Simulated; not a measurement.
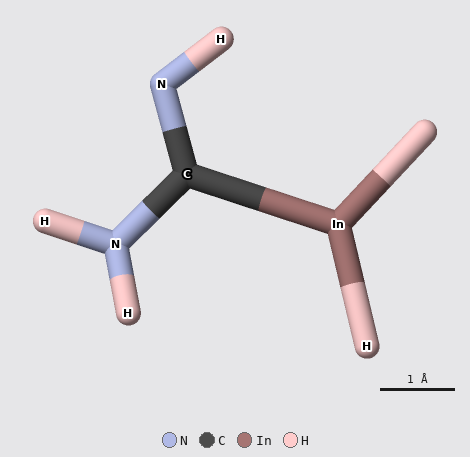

Fig. 1: The structure (stick view, seen at a tilt). Sticks mark near contacts. Bond lengths as drawn: C–In 2.19 Å, C–N 1.28 to 1.37 Å, H–In 1.72 to 1.73 Å and H–N 1.00 to 1.01 Å.

# Run report: CH5InN2, single-point calculation

System: CH5InN2.
Method: RKS PBE0-D4/def2-TZVPP.

The geometry comes from this level: PBE0-D4/def2-TZVP.

### The input
```yaml
crystal:
  periodic: [false, false, false]
  atoms:
    - {symbol: N, position_ang: [-0.466617, 1.488939, -0.790049]}
    - {symbol: C, position_ang: [0.123023, 0.460439, -0.316068]}
    - {symbol: N, position_ang: [1.449885, 0.273039, -0.586887]}
    - {symbol: In, position_ang: [-0.855692, -0.991097, 0.994776]}
    - {symbol: H, position_ang: [-1.428808, 1.553830, -0.476837]}
    - {symbol: H, position_ang: [1.858816, 0.873883, -1.289622]}
    - {symbol: H, position_ang: [1.857475, -0.636633, -0.476944]}
    - {symbol: H, position_ang: [-0.083627, -2.463886, 1.466756]}
    - {symbol: H, position_ang: [-2.454455, -0.558504, 1.474874]}
basis:
  gaussian: {orbitals: def2-TZVPP}
hamiltonian: {xc: pbe0, dispersion: d4}
output: {orbitals: {seedname: orbitals}}
```

Command:
```bash
dft run in.yaml --threads 2 --pin off --events-out ev --progress --plain --max-ram 4352MiB
```

### The program's output
```
Functional definition: PBE0
  name "PBE0"
  cite "Adamo & Barone, J. Chem. Phys. 110, 6158 (1999) doi:10.1063/1.478522"
  cite "Perdew, Burke & Ernzerhof, Phys. Rev. Lett. 77, 3865 (1996) doi:10.1103/PhysRevLett.77.3865"
  parent pbe
  parameter a = 0.25
  parameter kappa = 0.804
  parameter beta = 0.06672455060314922
  exchange = (1 - a)*pbe_x(kappa = kappa, mu = beta*pi^2/3) + a*exact_x
  correlation = pbe_c(beta = beta)
1266 factors; their error is unknown
mean field evaluation 1: about -9258.5759 eV, gradient 6.7e1 eV
mean field evaluation 2: about -9197.9567 eV, gradient 1.4e2 eV
mean field evaluation 4: about -9267.4401 eV, gradient 1.6e1 eV
mean field evaluation 8: about -9267.9714 eV, gradient 1.1e-1 eV
mean field evaluation 16: about -9268.0254 eV, gradient 2.4e-4 eV
mean field -9268.02540179 eV, -340.5936514227 hartree, gradient 6.7e-5 eV, S^2 0.000000; 0 other end points of the search recorded, 0 dependent functions left out
reference -9268.02544402 eV, -340.5936529745 hartree; 23, 23 occupied and 190, 190 virtual orbitals, 1266 factors
Total energy: -9268.16916239 eV, -340.5989345271 hartree
```

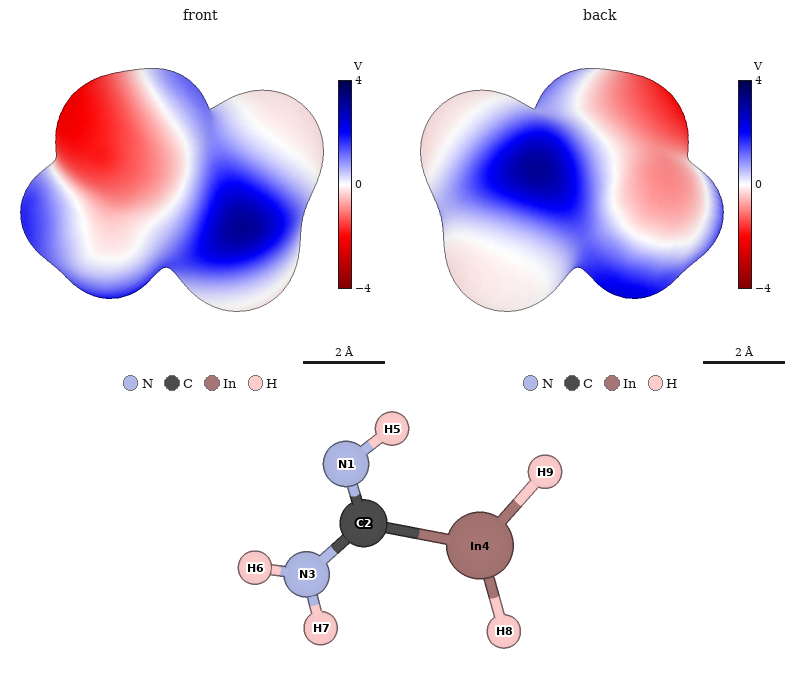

Fig. 2: The molecular electrostatic potential painted on the density surface at 0.002 e/bohr³, seen at a tilt and from behind; the colour scale runs from red (negative) to blue (positive). The bare structure is drawn below in the same view.

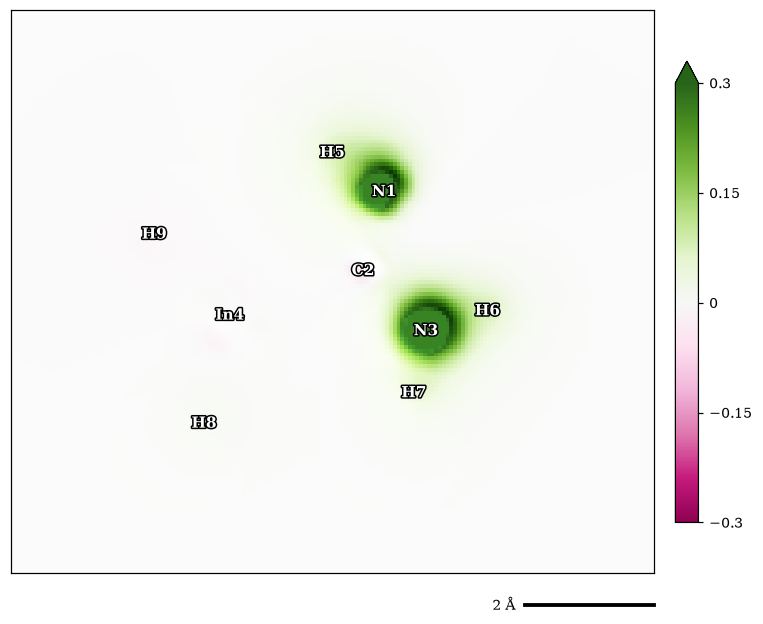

Fig. 3: The HOMO−1 on the plane of atoms C2, In4 and H9 (values in Å⁻³ᐟ²; the overall sign is arbitrary). Its energy is −6.90 eV.

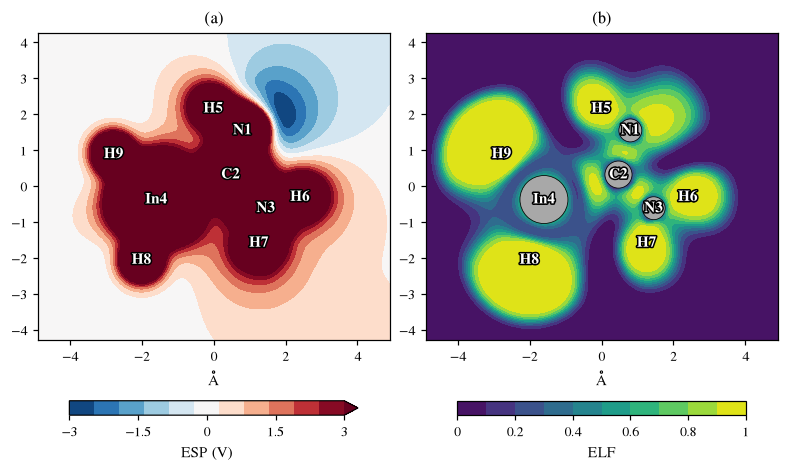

Fig. 4: (a) electrostatic potential; (b) electron localisation function on the plane of atoms C2, In4 and H9. Grey discs, where drawn, cover atomic cores. Atoms in the plane: N, C, In and H. C–N (1.28 Å): the ELF peaks at about 0.90 between the atoms; a multiple bond by its length, whose ELF region spreads away from the axis. C–In (2.19 Å): the ELF peaks at about 0.95 in the valence shell of C, 0.7 Å from its nucleus, and drops to about 0.20 between the two atoms. C–N (1.37 Å): the ELF peaks at about 0.95 between the atoms (localised, shared-pair bonding). In–H (1.72 Å): the ELF climbs to about 1 towards the hydrogen.

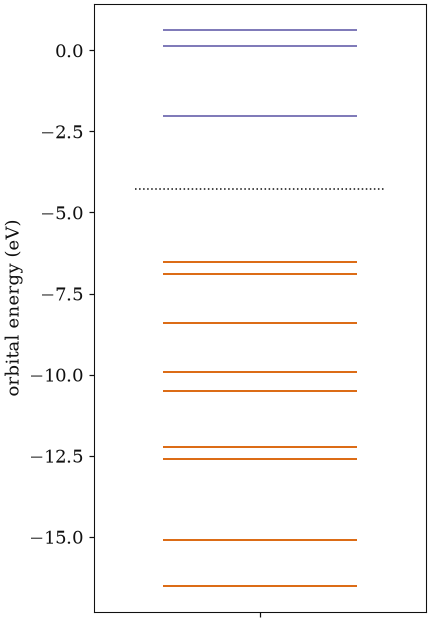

Fig. 5: Orbital energies near the frontier; the dotted line parts filled from empty levels, and levels within 0.02 eV of each other stand side by side. Highest filled −6.52 eV, lowest empty −2.03 eV, 4.49 eV apart.

### Summary

```tsv
quantity	value
outcome	converged
total energy	−9268.1692 eV
mean-field energy	−9268.0254 eV
dispersion energy	−0.1437 eV
SCF solution under orbital rotations	stable
HOMO	−6.52 eV
LUMO	−2.03 eV
hardware	2 threads of Arm Neoverse V1, 23 GiB of memory available, shared host
wall time	4 s (CPU time 7.7 s)
peak memory	0.44 GiB
```
